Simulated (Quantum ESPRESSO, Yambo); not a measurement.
# AgRhO2 (R-3m): G0W0 with Yambo, start to end, part 3 of 3

Aim: the G0W0 gap of AgRhO2 (R-3m) on PBEsol, step by step.

Quantum ESPRESSO 7.5 and Yambo 5.3.0; PBEsol and many-body steps on it, plane waves. Known limits of the many-body steps: not at the basis limit; no spin polarisation; d shell near the gap, gap tends to lie low; d states lean on the start; no spin-orbit coupling.

So far. Step 3 (Bands along the symmetry lines): The gap is 0.427 eV, −0.139 eV from the run before at this level. Step 4 (Empty states on the mesh, 4×4×4 mesh, 183 bands): On this mesh the gap is 0.622 eV. The earlier step found 0.566 eV, so this mesh misses an edge.

**6. Screening and self-energy, 4×4×4 mesh, 183 bands, screening to 176.9 eV**

Now the one-shot GW correction: screening in the RPA, then the self-energy of the levels asked for.

This step: G0W0 on PBEsol, plane waves, norm-conserving pseudopotentials.

The input, gw3.in:

```
HF_and_locXC
gw0
dyson
ppa
em1d
rim_cut
RandQpts= 1000000
RandGvec= 1 RL
EXXRLvcs= 80 Ry
VXCRLvcs= 320 Ry
Chimod= "HARTREE"
% BndsRnXp
 1 | 183 |
%
NGsBlkXp= 13 Ry
% LongDrXp
 1 | 1 | 1 |
%
% GbndRnge
 1 | 183 |
%
DysSolver= "n"
ExtendOut
PPAPntXp= 27.21138 eV
% QPkrange
 13 | 13 | 23 | 26 |
 11 | 11 | 23 | 26 |
 1 | 1 | 23 | 26 |
%
```

The run is started by

```
$ OMP_NUM_THREADS=1 mpirun -n 4 yambo -F gw3.in -J gw3 -C gw3 > gw3.log
```

The log of the run:

```text
 Yambo, version 5.3.0

 [02] CORE Variables Setup
 =========================

  [... cell, symmetries and grids as in the set-up ...]

  [02.05] Energies & Occupations
  ==============================

  [X] === General ===
  [X] Electronic Temperature                        :  0.000000  0.000000 [eV K]
  [X] Bosonic    Temperature                        :  0.000000  0.000000 [eV K]
  [X] Finite Temperature mode                       : no
  [X] El. density                                   :  0.89995E+24 [cm-3]
  [X] Fermi Level                                   :  12.41153 [eV]

  [X] === Gaps and Widths ===
  [X] Conduction Band Min                           :  0.622327 [eV]
  [X] Valence Band Max                              :  0.000000 [eV]
  [X] Filled Bands                                  :  24
  [X] Empty Bands                                   :   25  183
  [X] Direct Gap                                    :  0.696431 [eV]
  [X] Direct Gap localized at k                     :  11
  [X] Indirect Gap                                  :  0.622327 [eV]
  [X] Indirect Gap between kpts                     :  13  11
  [X] Last valence band width                       :  0.940270 [eV]
  [X] 1st conduction band width                     :  1.300697 [eV]

 [03] Transferred momenta grid and indexing
 ==========================================

 IBZ Q-points                                      :  13
 BZ  Q-points                                      :   64

 K/Q-points units:
 rlu = crystal or reduced units; cc = cartesian coordinates; iku = interal k-units

 Q [ 1]         [rlu]:  0.000000  0.000000  0.000000
 Q [ 2]         [rlu]:  0.16170E-16  0.30048E-16  0.25000
 Q [ 3]         [rlu]: -0.89173E-16 -0.89173E-16 -0.50000
 Q [ 4]         [rlu]: -0.48287E-17  0.25000      0.25000
 Q [ 5]         [rlu]: -0.18030E-15  0.25000      0.50000
 Q [ 6]         [rlu]: -0.38909E-16  0.25000     -0.25000
 Q [ 7]         [rlu]: -0.10136E-15 -0.50000     -0.50000
 Q [ 8]         [rlu]:  0.250000  0.250000  0.250000
 Q [ 9]         [rlu]:  0.250000  0.250000  0.500000
 Q [10]         [rlu]:  0.250000  0.250000 -0.250000
 Q [11]         [rlu]:  0.250000  0.500000  0.500000
 Q [12]         [rlu]:  0.250000  0.500000  0.750000
 Q [13]         [rlu]: -0.500000 -0.500000 -0.500000

 [04] Coloumb potential Random Integration (RIM)
 ===============================================

  [04.01] RIM initialization
  ==========================

  * Diagonal components only detected *

  8 x (sBL volume)        :  0.086145 [a.u.]
  sBZ random points       :  1000000
  Points outside the sBZ  :   7994748
  RL volume               :  0.689161 [a.u.]
  Integrated volume       :  0.689614 [a.u.]

  [04.02] RIM integrals
  =====================

  Gamma point sphere radius             :  0.080111 [a.u.]
  Points outside the sphere             :   808970
  [Int_sBZ(q=0) 1/q^2]*(Vol_sBZ)^(-1/3) =:  7.274911
                                 should be <:  7.795600

  Summary of Coulomb integrals for non-metallic bands |Q|[au] RIM/Bare

  Q [1] 0.100000E-4 0.933207 * Q [8] 0.131251 0.672751
  Q [13] 0.262502 0.884900 * Q [2] 0.310883 1.134158
  Q [4] 0.319985 1.113736 * Q [9] 0.354062 1.055417
  Q [11] 0.377607 1.035194 * Q [6] 0.533107 1.044774
  Q [5] 0.549026 1.037560 * Q [12] 0.594231 1.023195
  Q [10] 0.617131 1.032754 * Q [3] 0.621766 1.031353
  Q [7] 0.639971 1.026292

 [05] Dipoles
 ============

  [05.01] Setup: observables and procedures
  =========================================

  [WARNING] [x,Vnl] slows the Dipoles computation. To neglect it rename the ns.kb_pp file

 [06] Dynamic Dielectric Matrix (PPA)
 ====================================

 [WR./gw3//ndb.pp]---------------------------------------------------------------
  Brillouin Zone Q/K grids (IBZ/BZ)                :   13   64   13   64
  RL vectors                                       :   5845 [WF]
  Coulomb cutoff potential                         : none
  Electronic Temperature                           :  0.000000 [K]
  Bosonic    Temperature                           :  0.000000 [K]
  PPA    diel. fun.  energies                      : Perdew, Burke & Ernzerhof SOL(X)+Perdew, Burke & Ernzerhof SOL(C)
  wavefunctions                                    : Perdew, Burke & Ernzerhof SOL(X)+Perdew, Burke & Ernzerhof SOL(C)
  Global Gauge                                     : length
  X matrix size                                    :  291
  X band range                                     :    1  183
  X e/h energy range                               : -1.000000 -1.000000 [eV]
  X Time ordering                                  : R
  X Hxc Kernel                                     : HARTREE
  X Drude frequency                                :  0.000000  0.000000
  X poles                                          :  100.0000 [o/o]
  RL vectors in the sum                            :   5845
  [r,Vnl] included                                 : yes
  Field direction                                  :  0.577350E-5  0.577350E-5  0.577350E-5
  BZ energy Double Grid                            : no
  BZ energy DbGd points                            : 0
  BZ Q point size factor                           : -1.000000
  X Optical Averaged directions                    : none

 [07] Local Exchange-Correlation + Non-Local Fock
 ================================================

 [VXC] Plane waves :   34827
 [EXS] Plane waves :   4397

 QP @ state[ 1 ] K range:  1  1
 QP @ state[ 1 ] b range:  23  26
 QP @ state[ 2 ] K range:  11  11
 QP @ state[ 2 ] b range:  23  26
 QP @ state[ 3 ] K range:  13  13
 QP @ state[ 3 ] b range:  23  26

 [xc] Functional : Perdew, Burke & Ernzerhof SOL(X)+Perdew, Burke & Ernzerhof SOL(C)
 [xc] LIBXC used to calculate xc functional
  PP Number of Atomic Species                      :  3
  NLCC RL compoments                               :   34827
  PP Number of Atomic Species                      :  3
  NLCC RL compoments                               :   34827

 [xc] E_xc :  -31.83653 [Ha]
      E_xc :  -63.67307 [Ry]

  Local XC kind (lXC) : Perdew, Burke & Ernzerhof SOL(X)+Perdew, Burke & Ernzerhof SOL(C)
  Non-Local XC kind (nlXC) : Hartree-Fock

  Corrections @ K [1] :  [eV]
 <23|nlXC|23> = -27.22993  0.97507E-17 <23|lXC|23> = -21.86069  0.000000
 <24|nlXC|24> = -23.71086 -0.29063E-17 <24|lXC|24> = -19.91745 -0.18882E-15
 <25|nlXC|25> = -17.80798 -0.12213E-16 <25|lXC|25> = -20.04259  0.000000
 <26|nlXC|26> = -18.08166  0.12240E-17 <26|lXC|26> = -23.17490  0.37763E-15

  Corrections @ K [11] :  [eV]
 <23|nlXC|23> = -27.67997  0.88451E-17 <23|lXC|23> = -22.33113  0.000000
 <24|nlXC|24> = -27.12336  0.41996E-17 <24|lXC|24> = -22.43656 -0.27142E-15
 <25|nlXC|25> = -17.02610 -0.17681E-17 <25|lXC|25> = -20.49986 -0.47204E-16
 <26|nlXC|26> = -17.57756  0.23564E-17 <26|lXC|26> = -22.89956 -0.47204E-16

  Corrections @ K [13] :  [eV]
 <23|nlXC|23> = -27.19632 -0.27983E-17 <23|lXC|23> = -21.79046  0.20652E-16
 <24|nlXC|24> = -26.11701 -0.55373E-17 <24|lXC|24> = -21.75178 -0.37763E-15
 <25|nlXC|25> = -17.09209 -0.13881E-16 <25|lXC|25> = -20.37948  0.18882E-15
 <26|nlXC|26> = -17.76757  0.95306E-18 <26|lXC|26> = -22.88998  0.18882E-15

  [07.01] Hartree-Fock occupations report
  =======================================

  [Hartree-Fock] === General ===
  [Hartree-Fock] Electronic Temperature             :  0.000000  0.000000 [eV K]
  [Hartree-Fock] Bosonic    Temperature             :  0.000000  0.000000 [eV K]
  [Hartree-Fock] Finite Temperature mode            : no
  [Hartree-Fock] El. density                        :  0.89995E+24 [cm-3]
  [Hartree-Fock] Fermi Level                        :  12.41153 [eV]

  [Hartree-Fock] === Gaps and Widths ===
  [Hartree-Fock] Conduction Band Min                :  0.809428 [eV]
  [Hartree-Fock] Valence Band Max                   : -0.168262 [eV]
  [Hartree-Fock] Filled Bands                       :  24
  [Hartree-Fock] Empty Bands                        :   25  183
  [Hartree-Fock] Direct Gap                         :  1.184215 [eV]
  [Hartree-Fock] Direct Gap localized at k          :   4
  [Hartree-Fock] Indirect Gap                       :  0.977691 [eV]
  [Hartree-Fock] Indirect Gap between kpts          :   5   4
  [Hartree-Fock] Last valence band width            :  4.592641 [eV]
  [Hartree-Fock] 1st conduction band width          :  4.394205 [eV]

 [08] Dyson equation: Newton solver
 ==================================

  [08.01] G0W0 (W PPA)
  ====================

  [  GW  ] Bands range     :    1  183
  [GW/PPA] G damping       :  0.100000 [eV]

  QP @ state[ 1 ] K range:  1  1
  QP @ state[ 1 ] b range:  23  26
  QP @ state[ 2 ] K range:  11  11
  QP @ state[ 2 ] b range:  23  26
  QP @ state[ 3 ] K range:  13  13
  QP @ state[ 3 ] b range:  23  26

   Sc/G bands                                       :    1  183
   Sc/G damping                                     :  0.100000 ev
   Sc bands terminator                              : no
   Sx RL components                                 :   4397

   QP @ state[ 1 ] K range                          :  1  1
   QP @ state[ 1 ] b range                          :  23  26
   QP @ state[ 2 ] K range                          :  11  11
   QP @ state[ 2 ] b range                          :  23  26
   QP @ state[ 3 ] K range                          :  13  13
   QP @ state[ 3 ] b range                          :  23  26
   GF energies kind                                 : Perdew, Burke & Ernzerhof SOL(X)+Perdew, Burke & Ernzerhof SOL(C)
   GF WF`s kind                                     : Perdew, Burke & Ernzerhof SOL(X)+Perdew, Burke & Ernzerhof SOL(C)
   Xs energies kind                                 : Perdew, Burke & Ernzerhof SOL(X)+Perdew, Burke & Ernzerhof SOL(C)
   Xs WF`s kind                                     : Perdew, Burke & Ernzerhof SOL(X)+Perdew, Burke & Ernzerhof SOL(C)

 [11] Game Over & Game summary
```

Numbers from this step:

```
G0W0 gap on the points computed              : 1.056 eV
starting gap on the mesh                     : 0.6223 eV
k of the valence top                         : -0.5, -0.5, -0.5
k of the conduction bottom                   : 0.25, -0.5, -0.5
least direct G0W0 gap on the computed points : 1.119 eV
Z at the valence top                         : 0.7576
Z at the conduction bottom                   : 0.7745
```

The gap on the mesh goes from 0.62 eV to 1.06 eV, a correction of +0.43 eV. The start differs from the 0.57 eV found before because the two sample other k points.

Limits: finite bands, cutoff and mesh; no spin polarisation; d shell near the gap, gap tends to lie low; d states lean on the start; no spin-orbit coupling. v1 is the top filled band, c1 the lowest empty one. The levels before and after the correction (eV, zero at the valence-band top of each column):

```csv
,conduction bottom,valence top
Kohn-Sham,0.62,0.00
G0W0,1.06,0.00
```

```csv
,level,energy (eV)
Kohn-Sham,(0.25 -0.5 -0.5) v2,-0.574
Kohn-Sham,(0.25 -0.5 -0.5) v1,-0.074
Kohn-Sham,(0.25 -0.5 -0.5) c1,0.622
Kohn-Sham,(0.25 -0.5 -0.5) c2,2.532
Kohn-Sham,(-0.5 -0.5 -0.5) v2,-1.517
Kohn-Sham,(-0.5 -0.5 -0.5) v1,0.000
Kohn-Sham,(-0.5 -0.5 -0.5) c1,1.916
Kohn-Sham,(-0.5 -0.5 -0.5) c2,2.684
G0W0,(0.25 -0.5 -0.5) v2,-0.626
G0W0,(0.25 -0.5 -0.5) v1,-0.063
G0W0,(0.25 -0.5 -0.5) c1,1.056
G0W0,(0.25 -0.5 -0.5) c2,3.282
G0W0,(-0.5 -0.5 -0.5) v2,-1.564
G0W0,(-0.5 -0.5 -0.5) v1,0.000
G0W0,(-0.5 -0.5 -0.5) c1,2.361
G0W0,(-0.5 -0.5 -0.5) c2,3.420
```

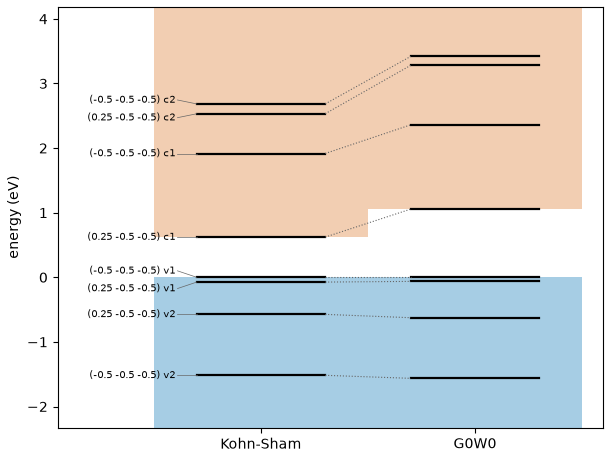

Levels before and after the correction. Shaded: valence and conduction bands.

**7. Where the time went**

Times are wall times on the hardware named with each run, good to a factor of about two.

```csv
step,time,memory (GiB)
ground state,2.8 min,0.48
bands along the symmetry lines,28 s,0.32
empty states on the mesh,72 s,0.54
```

**8. Summary of results**

| Item | Value |
| --- | --- |
| PBEsol gap | 0.43 eV, indirect |
| G0W0 gap on the mesh | 1.06 eV |
| G0W0 gap over the zone (rigid shift) | 0.86 eV |
| GW settings | 4×4×4 mesh, 183 bands, screening to 176.9 eV, Godby-Needs plasmon pole |
| known limits | not at the basis limit; no spin polarisation; d shell near the gap, gap tends to lie low; d states lean on the start; no spin-orbit coupling |

G0W0 moves the gap on the mesh from 0.62 eV to 1.06 eV (+0.43 eV), with Z of 0.76 and 0.77 at the edges. The mesh misses the band edges by 0.20 eV in all; a rigid shift gives 0.86 eV for the zone. Only 3 of the mesh's irreducible points were corrected, so a valley elsewhere could overtake. The dearest step here is «screening and self-energy». Bands and cutoff are finite, so the gap is not at the basis limit. The miss can reach some tenths of an eV and take either sign; the mesh is an error of its own. In the G0W0 run levels were corrected at 3 k points alone, so a gap called «on the mesh» is the least over those, and an edge elsewhere would be missed. A denser mesh or path gives a starting gap of 0.43 eV: the GW mesh misses a band edge, so its gaps are not the fundamental one. The runs have no spin polarisation. For a closed low-spin shell that is the natural state; where a d or f shell is open it is a constraint, and the gap is then not the crystal's own. A d shell, filled or nearly so, lies near the gap. One-shot GW converges very slowly in bands there, not always from below, and on a semilocal start the gap tends to come out low; starts rich in exact exchange can overshoot instead. With d states at the gap, one-shot GW leans hard on its start. The many-body steps are scalar-relativistic: spin-orbit coupling is not in them.

[Paths, hosts, dates, memory and timing lines, banners, echoed tables and standing remarks are left out of the program output.]

[Logs are printed without paths, hosts, clocks, repeated set-up lines and the standing remarks that a program may print on its own settings, such as how far it seeks lower states.]

[Runs of the session that timed out or met a known fault of the program may be left out.]

[Hosts, paths, dates, database ids (printed as entryN), source tags and the programs' standing remarks are cut or masked in the printed files.]
